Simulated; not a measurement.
Run report: GaFe$_{3}$, single-point calculation

System: GaFe$_{3}$ (4 atoms in the cell).
Method: DFT, PBE, PAW with the program's default frozen-core files, scalar-relativistic, spin-polarised.

The structure derives from an entry of the Crystallography Open Database. It belongs to a series of runs on one base structure; here: free moments from the typed start, PAW files. Figures and captions count atoms from 1; the log counts them from 0 in places.

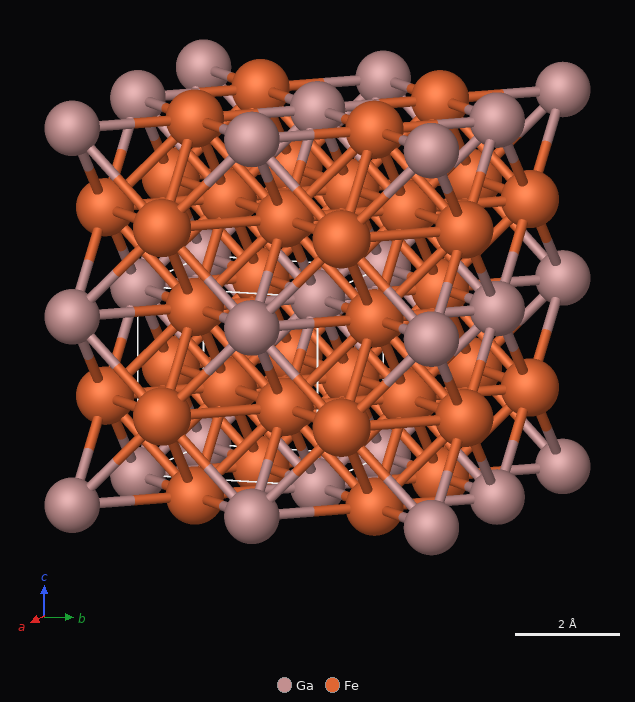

Figure 1. The structure (ball-and-stick view of the cell of the calculation, repeated 2 × 2 × 2, seen slightly off an axis). An atom can appear more than once, as a periodic image. Near neighbours in the periodic cell (some may lie outside the picture): Ga has 12 Fe at 2.62 Å; Fe has 8 Fe at 2.62 Å and 4 Ga at 2.62 Å.

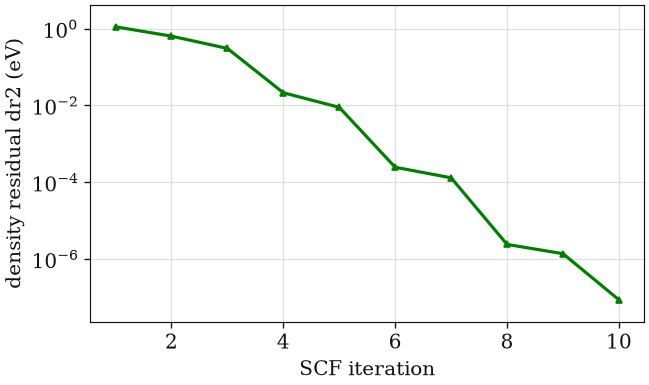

Figure 2. Convergence of the self-consistent field: density residual dr2 against the SCF iteration. The residual falls at every step.

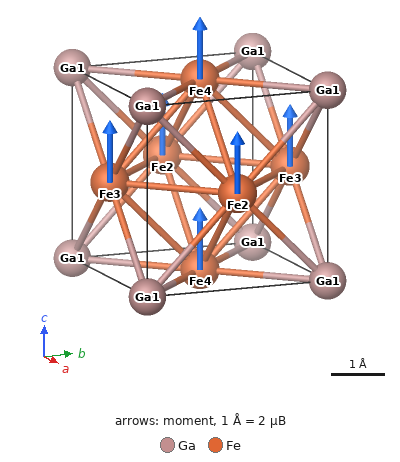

Figure 3. Magnetic moments of the sites as blue arrows (ball-and-stick view of the cell of the calculation, seen slightly off an axis; atoms are numbered from 1 in the order of the input); small moments hardly show. The run is collinear, so the axis drawn is arbitrary. Site moments: all 3 Fe atoms (2.42 μB); Ga1 (−0.12 μB). They are counted near the atoms and needn't add up to the moment of the cell.

The input that produced these results follows, with the program's output.

**Input file**
```yaml
crystal:
  lattice:
    - [3.701, 0.0, 0.0]
    - [0.0, 3.701, 0.0]
    - [0.0, 0.0, 3.701]
  atoms:
    - { symbol: Ga, position: [0.0, 0.0, 0.0] }
    - { symbol: Fe, position: [0.0, 0.5, 0.5], spin: 3.0 }
    - { symbol: Fe, position: [0.5, 0.0, 0.5], spin: 3.0 }
    - { symbol: Fe, position: [0.5, 0.5, 0.0], spin: 3.0 }
magnetization:
  spin_polarized: true
kpoints:
  mp_grid: { grid: [8, 8, 8] }
scf:
  occupations: { method: fermi_dirac, width: 0.03 }
  lower_state_search: "off"
hamiltonian:
  xc: pbe
  pseudopotentials: { kind: paw }
output:
  forces: true
  stress: true
  eigenvalues: true
```

Launched with:
```bash
dft run input.yaml --threads 2 --pin off --max-ram 6144MiB --backend cpu --events-out ev --progress --plain --runs-dir out
```

**What the program printed**
```
Engine: dft, x86_64-unknown-linux-gnu
Pseudopotentials: kind: paw
Pseudopotential: Ga, paw, valence charge 13, recommended cutoff 420 eV (normal), Ga.paw
Pseudopotential: Fe, paw, valence charge 16, recommended cutoff 420 eV (normal), Fe.paw
Functional definition: PBE
  parameter kappa = 0.804
  parameter beta = 0.06672455060314922
  exchange = pbe_x(kappa = kappa, mu = beta*pi^2/3)
  correlation = pbe_c(beta = beta)
Crystal: 4 atoms, lattice volume = 50.694 Å³
Basis set: ecut = 420 eV, 1021 PW (Γ), exchange–correlation on 50×50×50 points (8 copies of the dense FFT grid, shifted against one another)
Bands: 42, of which v1, the nominal top of the filled ones, is band 31 counted from 1 (30 counted from 0)
Symmetry: 48 space group operations
Space group: Pm-3m (ITA 221), of the structure as read, at distance tolerance 3.7e-5 Å
Magnetic group: BNS 221.92 (UNI 1594), of the structure as read, at distance tolerance 3.7e-5 Å
k-points: 35 of 512
Non-local potential: Ga, projectors of the file, l = 0: 2, l = 1: 2, l = 2: 3, l = 3: 1
Non-local potential: Fe, projectors of the file, l = 0: 3, l = 1: 2, l = 2: 3, l = 3: 1
PAW form: soft (Blöchl's): semilocal exchange-correlation on the pseudo side does not see the compensation charge
PAW one-centre angular grid: Ga, 590 points (default); XC on 64 Gauss nodes
PAW one-centre angular grid: Fe, 590 points (default); XC on 64 Gauss nodes
Initial density: superposition of atomic densities (chi_scale 0.1, normalization cell)
Starting moments: Σ|m| = 9 μB on 3 of 4 sites
Initial wavefunctions: pseudopotential atomic-orbital guess
Functional: x = pbe(κ = 0.804, μ = 0.2195149727645171), c = pbe(β = 0.06672455060314922)
iter 1 solved again at ethr=1.83e-3 eV; its pass at ethr=3.10e-3 eV (dr2=1.12e0 eV) is discarded
SCF iter   1: F=—  HF=-17225.051274 eV  |F-HF|=—  |Δ(HF+E_count)|=         —  Δρ=3.82e-2 (↑3.05e-2 ↓3.82e-2)  dr2=1.12e0  dr2_m=3.75e-1  M=7.231 μB ∫|m|=7.610 μB  β_m=0.30  ethr=1.83e-3  ⟨swp⟩=1.0  Hψ=13667  notcnv=0
Mixer restart at iter 1: flushing history
preconditioner: auto → Kerker (q_TF=auto, 2.814 Å⁻¹)  [metal: Δε(μ)=0.042 eV  Ē_g=10.580 eV  σ=0.030 eV  W_gap=0.33  n_scr=18 (ndim 8)  ℏωp=31.7 eV  f_vac=0.000  D(μ)=1.55/eV (n_scr^D=6)]
spin=Collinear: Kerker preconditioning applied to the charge; magnetization (m = ρ↑ − ρ↓) channel mixes plain (no charge-response kernel on spin).
spin-set hold released at iteration 1 (the charge has settled, or the pull on large starting moments outlasts its swing): the magnetisation degrees of freedom join the quasi-Newton model from the next iteration; the mixer history was flushed
SCF iter   2: F=—  HF=-17224.997664 eV  |F-HF|=—  |Δ(HF+E_count)|=   5.36e-2  Δρ=2.75e-2 (↑2.50e-2 ↓2.75e-2)  dr2=6.38e-1  dr2_m=1.95e-1  M=7.207 μB ∫|m|=7.625 μB  β_m=0.62  ethr=1.83e-3  ⟨swp⟩=2.0  Hψ=4136  notcnv=0
SCF iter   3: F=—  HF=-17225.022802 eV  |F-HF|=—  |Δ(HF+E_count)|=   2.51e-2  Δρ=1.36e-2 (↑9.32e-3 ↓1.36e-2)  dr2=3.06e-1  dr2_m=8.37e-3  M=7.014 μB ∫|m|=7.578 μB  β_m=0.53  ethr=1.05e-3  ⟨swp⟩=2.3  Hψ=5274  notcnv=0  defer=158
SCF iter   4: F=—  HF=-17224.954106 eV  |F-HF|=—  |Δ(HF+E_count)|=   6.87e-2  Δρ=2.68e-3 (↑2.31e-3 ↓2.68e-3)  dr2=2.14e-2  dr2_m=3.47e-4  M=7.009 μB ∫|m|=7.602 μB  β_m=0.58  ethr=5.01e-4  ⟨swp⟩=2.9  Hψ=5040  notcnv=0  defer=235
SCF iter   5: F=—  HF=-17224.948099 eV  |F-HF|=—  |Δ(HF+E_count)|=   6.01e-3  Δρ=2.93e-3 (↑2.93e-3 ↓1.45e-3)  dr2=8.92e-3  dr2_m=6.88e-4  M=7.007 μB ∫|m|=7.610 μB  β_m=0.65  ethr=3.52e-5  ⟨swp⟩=2.1  Hψ=5112  notcnv=0  defer=241
SCF iter   6: F=—  HF=-17224.946312 eV  |F-HF|=—  |Δ(HF+E_count)|=   1.79e-3  Δρ=6.63e-4 (↑3.58e-4 ↓6.63e-4)  dr2=2.45e-4  dr2_m=4.63e-5  M=7.021 μB ∫|m|=7.624 μB  β_m=0.82  ethr=1.46e-5  ⟨swp⟩=2.0  Hψ=4558  notcnv=0  defer=241
SCF iter   7: F=—  HF=-17224.946321 eV  |F-HF|=—  |Δ(HF+E_count)|=   9.76e-6  Δρ=3.57e-4 (↑2.37e-4 ↓3.57e-4)  dr2=1.30e-4  dr2_m=2.42e-6  M=7.024 μB ∫|m|=7.627 μB  β_m=0.91  ethr=4.01e-7  ⟨swp⟩=2.3  Hψ=3767  notcnv=0  defer=241
SCF iter   8: F=—  HF=-17224.946299 eV  |F-HF|=—  |Δ(HF+E_count)|=   2.23e-5  Δρ=3.98e-5 (↑3.98e-5 ↓3.17e-5)  dr2=2.39e-6  dr2_m=7.48e-8  M=7.024 μB ∫|m|=7.627 μB  β_m=0.96  ethr=2.12e-7  ⟨swp⟩=2.1  Hψ=3824  notcnv=0  defer=241
SCF iter   9: F=—  HF=-17224.946288 eV  |F-HF|=—  |Δ(HF+E_count)|=   1.10e-5  Δρ=3.27e-5 (↑3.27e-5 ↓2.58e-5)  dr2=1.37e-6  dr2_m=9.93e-9  M=7.024 μB ∫|m|=7.627 μB  β_m=0.98  ethr=3.91e-9  ⟨swp⟩=2.0  Hψ=3565  notcnv=0  defer=241
SCF iter  10: F=-17224.946288 eV  HF=-17224.946288 eV  |F-HF|=5.18e-8  |Δ(HF+E_count)|=   2.57e-7  Δρ=8.80e-6 (↑8.80e-6 ↓6.93e-6)  dr2=8.61e-8  dr2_m=5.20e-10  M=7.024 μB ∫|m|=7.627 μB  ethr=1.64e-10  ⟨swp⟩=8.4  Hψ=13801  notcnv=0
SCF 1 converged in 10 iterations: F = -17224.946288 eV  dr2 = 8.61e-8
  greatest PAW one-centre occupation: 1.002 electrons in one spin orbital (limit 2), on the Fe atom at site 1 (counted from 0), in its partial waves of l = 1
SCF converged after 10 iterations
Magnetization: 7.0238 μB (34.0119 up, 26.9881 down)
Absolute magnetization: 7.6216 μB (∫|ρ↑−ρ↓|, with the PAW one-centre terms)
Spin contamination: 0.1667 ħ² per cell (⟨S²⟩ above its minimum at these occupations)
Per-site moments (μB) at R_I (Å): [(-0.11721235144263857, 1.0795134063332077), (2.423755229668648, 1.0795134063332077), (2.42375522966865, 1.0795134063332077), (2.42375522966865, 1.0795134063332077)]
Free energy (F): -17224.946288 eV
Harris-Foulkes:  -17224.946288 eV  (|F-HF|=5.18e-8)
Internal energy: -17224.941269 eV  (E = F + TS)
E sigma→0 (E₀):  -17224.943778 eV
Entropy (-TS):   -0.005019 eV (-1.255 meV/atom)
Fermi energy:    16.250642 eV
--- Per-component energies (eV) ---
  E_band       = -698.704271
  E_kinetic    = 1163.195953
  E_local      = -8145.422475  (includes V_loc(G=0)·N_el)
  E_nonlocal   = 1084.655684
  E_hartree    = 3510.529993
  E_xc         = -421.530596
  E_vxc        = -511.764264  (∫ρ·V_xc dr)
  E_paw        = -6089.619173  (= ΣΔE_a)
  E_vpaw       = -1310.460415  (= ΣTr[D̂ρ^β])
  E_aug_tail   = 0.002273  (compensation charges beyond the density's cutoff)
  E_ewald      = -8326.752927
  E_smearing   = -0.005019  (= −TS)
  E_closure    = -0.000000  (closes the sum)
  Σ components = -17224.946288   (vs F -17224.946288, Δ=0.00e0)
--- Forces (eV/Å), atoms counted from 1 ---
  atom   1  Ga    -0.00000000    -0.00000000    -0.00000000
  atom   2  Fe     0.00000000    -0.00000000    -0.00000000
  atom   3  Fe     0.00000000    -0.00000000     0.00000000
  atom   4  Fe     0.00000000    -0.00000000     0.00000000
  max |Σ_I F_I| component: 3.00e-28 eV/Å
--- Stress (GPa, compression-positive) ---
       -5.990000       0.000000       0.000000
       -0.000000      -5.990000      -0.000000
       -0.000000      -0.000000      -5.990000
  P = ⅓ Tr σ = -5.9900 GPa (-59.900 kbar)
--- Band table (eV; the first three rows and the last of 70) ---
  k-point 0 ↑: bands = ["-71.9984", "-71.9530", "-71.9530", "-38.1196", "-38.1196", "-38.1196", "-38.0448", "-38.0448", "-38.0448", "-37.8852", "-37.8852", "-37.8852", "1.7544", "1.7544", "1.7912", "1.7912", "1.7912", "6.0695", "11.1829", "12.4579", "12.4579", "12.6783", "12.6783", "12.6783", "14.3732", "14.3732", "14.3732", "14.9770", "14.9770", "15.5727", "16.0423", "16.0423", "16.0423", "16.6302", "16.6302", "16.6302", "21.1848", "23.2846", "23.2846", "26.9415", "26.9415", "26.9415"]
  k-point 1 ↑: bands = ["-71.9968", "-71.9545", "-71.9529", "-38.1159", "-38.1159", "-38.1145", "-38.0460", "-38.0460", "-38.0452", "-37.8912", "-37.8878", "-37.8878", "1.7572", "1.7644", "1.7920", "1.7924", "1.7924", "6.2447", "11.2543", "12.3307", "12.5640", "12.6924", "12.6924", "12.7159", "14.2505", "14.2505", "14.3265", "14.8730", "14.9746", "15.4998", "15.6299", "15.6299", "15.8889", "16.0425", "17.3123", "17.3123", "21.5766", "23.2898", "24.0858", "26.3993", "26.5233", "26.5233"]
  k-point 2 ↑: bands = ["-71.9925", "-71.9587", "-71.9529", "-38.1062", "-38.1062", "-38.1009", "-38.0495", "-38.0495", "-38.0459", "-37.9068", "-37.8941", "-37.8941", "1.7641", "1.7884", "1.7940", "1.7951", "1.7951", "6.7568", "11.2887", "11.9512", "12.7139", "12.7139", "12.8171", "12.8568", "14.0424", "14.0424", "14.2034", "14.5124", "14.9302", "14.9532", "15.1748", "15.1748", "15.3023", "16.0429", "18.4642", "18.4642", "21.8506", "23.3061", "25.0779", "25.0779", "25.1190", "26.6424"]
  k-point 34 ↓: bands = ["-69.1715", "-69.1715", "-69.1715", "-35.4219", "-35.4219", "-35.4219", "-35.3792", "-35.2399", "-35.2399", "-35.2399", "-35.1093", "-35.1093", "1.7375", "1.7375", "1.7375", "1.8317", "1.8317", "9.7995", "13.5009", "13.5009", "13.5009", "13.9782", "13.9782", "13.9782", "15.8248", "15.8248", "15.8248", "16.0966", "17.1790", "17.1790", "17.1790", "17.3663", "17.3663", "18.0716", "18.0716", "18.0716", "19.5372", "21.9993", "21.9993", "21.9993", "33.6713", "33.6713"]
```

**Results in brief**

- outcome: converged
- space group (tolerance 0.01 Å): Pm-3m (221)
- electrons treated: 61
- free energy: −17224.9463 eV
- Fermi energy: 16.251 eV
- net moment of the cell: 7.02 μB
- integrated absolute moment: 7.62 μB
- pressure: −5.99 GPa
- largest force (length of the vector): under 0.001 eV/Å
- hardware: 2 threads of AMD EPYC (Zen 3), 32 GiB of memory available, shared host
- wall time: 7.4 s (CPU time 14 s)
- peak memory: 0.46 GiB

**Remarks**

The cell is under a tension of 6.0 GPa at this level, so it is not at its equilibrium volume.
